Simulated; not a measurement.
# B_i (6-fold void) (+1) in a 54-atom cell of BP (F-43m), part 2 of 2

Wanted: the geometry of B_i (6-fold void) at charge +1 in BP (F-43m), and the states that it brings. We take a cell of 54 host atoms with 1 B put in.

Plane-wave PAW DFT, r2SCAN; relaxation and single points of a defect supercell at fixed charge in a uniform background.

So far: The structure; Relaxing the atoms, r2SCAN.

## (3) Single point on the relaxed structure

Level of this step: plane-wave PAW DFT, r2SCAN; single point of a charged defect supercell on the structure relaxed with r2SCAN; PAW set soft_1.

This run also reports how far each state near the gap is spread.

The input, qp1.point/input.yaml:

```yaml
crystal:
  checkpoint: "../qp1.relax.run"
  host: checkpoint
total_charge: 1
basis:
  ecutwfc: 500
  xc_grid: 2
hamiltonian:
  xc: r2scan
  pseudopotentials: { kind: paw, paw: { folder: soft_1 } }
kpoints:
  mp_grid: { grid: [2, 2, 2], shift: [0.5, 0.5, 0.5] }
scf:
  occupations: { method: fixed }
  max_iter: 80
output:
  forces: true
  eigenvalues: true
  charged_corrections:
    epsilon: 9.31
    static_epsilon: 9.42
    defect_position: [0.791667, 0.125, 0.291667]
  eigenstates: { localisation: true }
  populations: true
  band_densities: [{ bands: [v1, v1] }, { bands: [c1, c1] }]
  write_density: true
  write_potential: true
  volumetric_format: npy
checkpoint:
  read: "../qp1.relax.run"
  write: "../qp1.point.run"
  compress: false
  write_wavefunctions: false
  write_every: 100000
```

Command:

```
$ dft run input.yaml --threads 4 --pin off --max-ram 7536MiB --backend cpu --events-out ev --progress --plain --runs-dir out
```

Numbers of over 12 decimals in the logs are rounded to 6 here.

Output:

```text
[...]
crystal.checkpoint: the structure is that of <dir>, a `relax` run, at its step 6: its result, under r2scan at a charge of 1 e; 55 atoms read, 0 with a starting moment; crystal.structure_sha256 for this input is
[...]
Crystal: 55 atoms, lattice volume = 630.129 Å³
Basis set: ecut = 500 eV, 16049 PW (Γ), exchange–correlation on 144×144×144 points (8 copies of the dense FFT grid, shifted against one another)
Bands: 164, of which v1, the nominal top of the filled ones, is band 109 counted from 1 (108 counted from 0)
Symmetry: 1 space group operations
[...]
k-points: 4 of 8 (time reversal used)
[...]
SCF iter   1: F=—  HF=-24911.015124 eV  |F-HF|=—  |Δ(HF+E_count)|=         —  Δρ=1.11e-6  dr2=6.15e-9  dr2_τ=1.10e-10  ethr=8.95e-12  ⟨swp⟩=3.0  Hψ=1528  notcnv=0
[...]
SCF iter   2: F=-24911.015124 eV  HF=-24911.015124 eV  |F-HF|=1.83e-9  |Δ(HF+E_count)|=   2.95e-9  Δρ=7.12e-7  dr2=2.55e-9  dr2_τ=4.19e-11  ethr=2.82e-12  ⟨swp⟩=8.8  Hψ=2955  notcnv=0
SCF 1 converged in 2 iterations: F = -24911.015124 eV  dr2 = 2.55e-9
[...]
SCF converged after 2 iterations
Free energy (F): -24911.015124 eV
[...]
Internal energy: -24911.015124 eV  (E = F + TS)
E sigma→0 (E₀):  -24911.015124 eV
Fermi energy:    9.888015 eV
[...]
--- Forces (eV/Å), atoms counted from 1 ---
  atom   1  B     -0.00226766    -0.00178567     0.00921428
  atom   2  P      0.00994760    -0.00488072     0.00316330
  atom   3  B     -0.00044897     0.00817930    -0.01188462
  [... 16 atoms left out ...]
  atom  20  P      0.01196920     0.00781973     0.00191634
  [... 1 atom left out ...]
  atom  22  P      0.00810513    -0.00147554    -0.00662123
  [... 15 atoms left out ...]
  atom  38  P     -0.00169896    -0.00283550     0.00940988
  atom  39  B      0.00390272     0.00476248     0.00579114
  [... 1 atom left out ...]
  atom  41  B     -0.00105103     0.00228985     0.00071973
  atom  42  P      0.00389842    -0.00226777    -0.00324022
  [... 2 atoms left out ...]
  atom  45  B      0.00124132    -0.00326601    -0.00711462
  [... 4 atoms left out ...]
  atom  50  P     -0.00188529     0.00157177    -0.00342714
  [... 4 atoms left out ...]
  atom  55  B     -0.00806082    -0.00987390     0.01132494
  max |Σ_I F_I| component: 3.52e-3 eV/Å
--- Charged-cell corrections in eV (Makov–Payne, q = +1.000 e, ε = 9.310 of the electrons, 9.420 with the ions) ---
[...]
E_corr1          = +0.260537  (monopole, q²α_M/2εL)
  F Makov-Payne    = n/a  (the rows are of the electrons' constant alone; dft place-levels tells what screens the charge)
[...]
--- Band table (eV) ---
[...]
[... further k-points left out ...]
--- Löwdin populations: 55 sites ---
  site symbol       q [e]
     0      B      3.6486
     1      P      4.2880
     2      B      3.4942
  [... 16 atoms left out ...]
    19      P      4.1332
  [... 1 atom left out ...]
    21      P      4.2723
  [... 15 atoms left out ...]
    37      P      4.1354
    38      B      3.4945
  [... 1 atom left out ...]
    40      B      3.6354
    41      P      4.2680
  [... 2 atoms left out ...]
    44      B      3.4936
  [... 4 atoms left out ...]
    49      P      4.1332
  [... 4 atoms left out ...]
    54      B      3.4034
  spilling = 0.008804 (of n_electrons = 218.000000)
--- Band densities, each state counted as filled ---
  window                                       electrons  max residual (eV)  cut levels
  bands: [v1, v1]                               2.000000             2.5e-9           0
  bands: [c1, c1]                               2.000000             1.6e-5           0
```

It took 28 s on 4 threads of Intel Xeon Platinum 8259CL at 2.50GHz (Skylake/Cascade Lake), shared host; peak memory 2.6 GiB; 1.7 min of CPU time.

States next to the filling edge at the first k-point, on the run's own zero (eigenstates.tsv). The participation number counts the atoms that a state is spread over, of 55; bands count from 0.

```csv
spin,band,energy (eV),occupation,participation,largest share on,share
both,103,8.069,2.00,53.7,P10,0.02
both,104,8.135,2.00,51.4,B25,0.03
both,105,8.319,2.00,53.1,B31,0.02
both,106,8.961,2.00,42.1,B55,0.09
both,107,9.113,2.00,53.2,B31,0.02
both,108,9.260,2.00,13.4,B55,0.25
both,109,10.334,0.00,19.6,B55,0.15
both,110,10.936,0.00,37.8,P20,0.06
both,111,10.941,0.00,43.0,P38,0.07
both,112,11.326,0.00,51.6,P14,0.03
both,113,11.433,0.00,48.3,P20,0.03
```

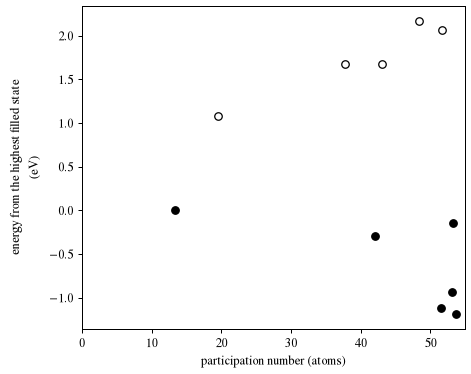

States next to the filling edge at the first k-point: energy against spread. Filled marks are occupied, open marks empty.

Under r2SCAN at the first k-point of a 2×2×2 shifted mesh, the highest filled state is spread over 13 of 55 atoms, and the lowest empty one, 1.07 eV above it, is spread over 20 of 55 atoms.

Valence electrons by atom (Löwdin), nearest atoms first, with the excess over far atoms of the same element, which can also hold differences between inequivalent host sites (the log counts sites from 0):

```csv
atom,distance from the centre (Å),electrons,excess
B55,0.05,3.403,-0.221
B45,1.86,3.494,-0.131
B3,1.87,3.494,-0.131
B39,1.87,3.494,-0.130
P20,1.93,4.133,-0.146
P38,1.93,4.135,-0.144
P50,1.94,4.133,-0.146
P42,2.97,4.268,-0.011
```

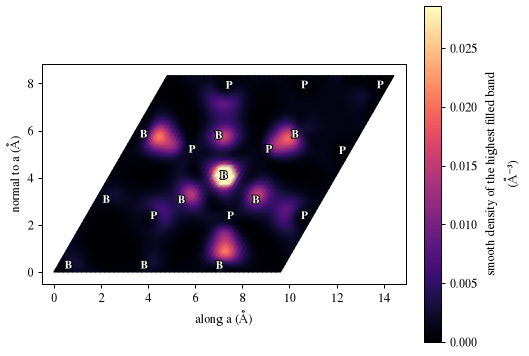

Smooth density of the highest filled band in the ab plane at fractional z = 0.292, through the centre, with atoms of P and B within 0.45 Å of it.

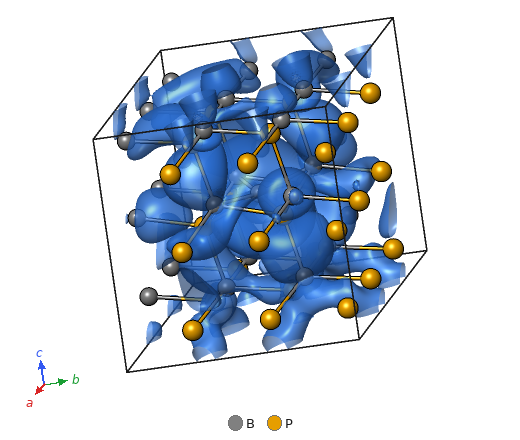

Surface of smooth density of the highest filled band = 0.0044 Å⁻³, which holds about 70 % of the integral of its size. Bonds to atoms that aren't drawn are left out.

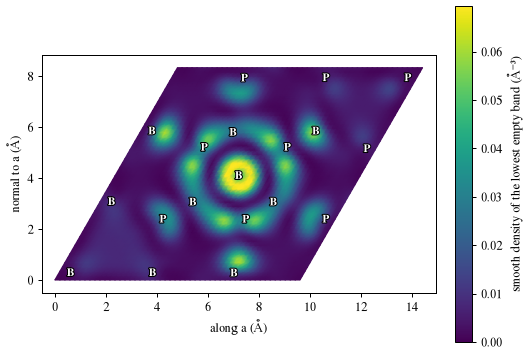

Smooth density of the lowest empty band in the ab plane at fractional z = 0.292, through the centre, with atoms of P and B within 0.45 Å of it.

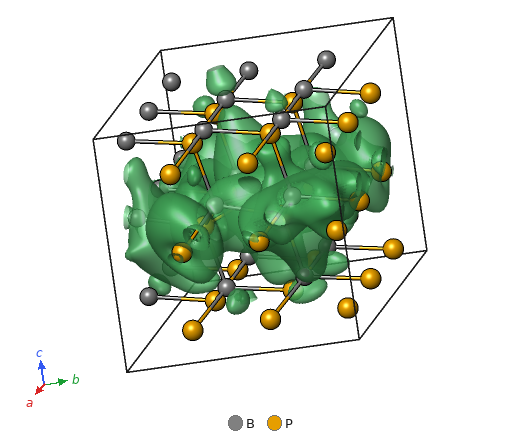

Surface of smooth density of the lowest empty band = 0.0039 Å⁻³, which holds about 70 % of the integral of its size. Bonds to atoms that aren't drawn are left out.

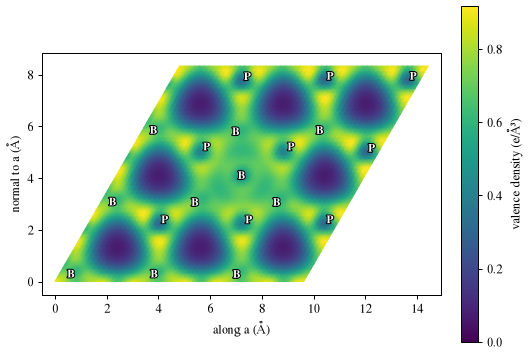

Valence density in the ab plane at fractional z = 0.292, through the centre, with atoms of P and B within 0.45 Å of it. It is the smooth field of the valence electrons, not physical close to the nuclei.

From the caveats of place-levels on the r2SCAN run of this state at a 2×2×2 shifted mesh, each cut to its opening words:

- charge +1: it parts from the run at its places by a charge that spreads by about 1.9 Å along one vector (1.4 Å or more is wide), by the spins about the atoms, where the [...]
- charge +1: its alignment with the host at atomic sites is doubtful: the mean over the far sites moves by -0.1052 eV from their farther parts to their nearer, more than [...]

## (4) Outcome

```yaml
charge: +1
total_moment: none, the run has no spin polarisation
energy_gained_in_the_first_finished_relaxation_of_this_state_as_set_up: 1.99 eV, from the start as set up
largest_displacement_from_the_places_given_at_the_start: 0.11 Å
neighbours_of_b55: B 1.86, B 1.86, B 1.86, P 1.94, P 1.94, P 1.94 Å
highest_filled_state_at_the_first_k_point: spread over 13 of 55 atoms
lowest_empty_state_at_the_first_k_point: 1.07 eV above it, spread over 20 of 55 atoms
```

**Reading.** At charge +1 the cell relaxes by 1.99 eV from its start (a figure that depends in part on that start) in its first finished relaxation; after the last one (r2SCAN) atoms stand up to 0.11 Å from the places given at the start; at the first k-point the highest filled state is spread over 13 of 55 atoms and the lowest empty one lies 1.07 eV above it. place-levels (r2SCAN) holds charge +1 at 0 μB (lowest) and 2 μB (0.42 eV over the lowest), and puts (+2/+1) at -0.28 eV (no change of the lowest state) and (+1/0) at 1.01 eV above the valence top, with a gap of 1.41 eV. The energy fell by 1.991 eV from the randomly displaced start; against the sites as typed, P38 ends farthest off, by 0.11 Å, once the mean shift is taken out. Against a neutral run at the same places, place-levels reads the difference in charge as wide (1.94 Å where it is widest against the cell, wide from 1.36 Å); the carrier so read can be that of either run. Keep in mind: r2SCAN makes the gap too small and tends to spread out bound carriers.

[Logs are printed without paths, hosts, clocks, repeated set-up lines and the standing remarks that a program may print on its own settings, such as how far it seeks lower states.]

[Hosts, paths, dates, database ids (printed as entryN), source tags and the programs' standing remarks are cut or masked in the printed files.]

[A defect's name tells the site on which it was built; relaxed atoms can leave that site.]

[For some hosts the program warned that the k-mesh of the response run may be too coarse for force constants and the static dielectric constant; such warnings are not shown here.]
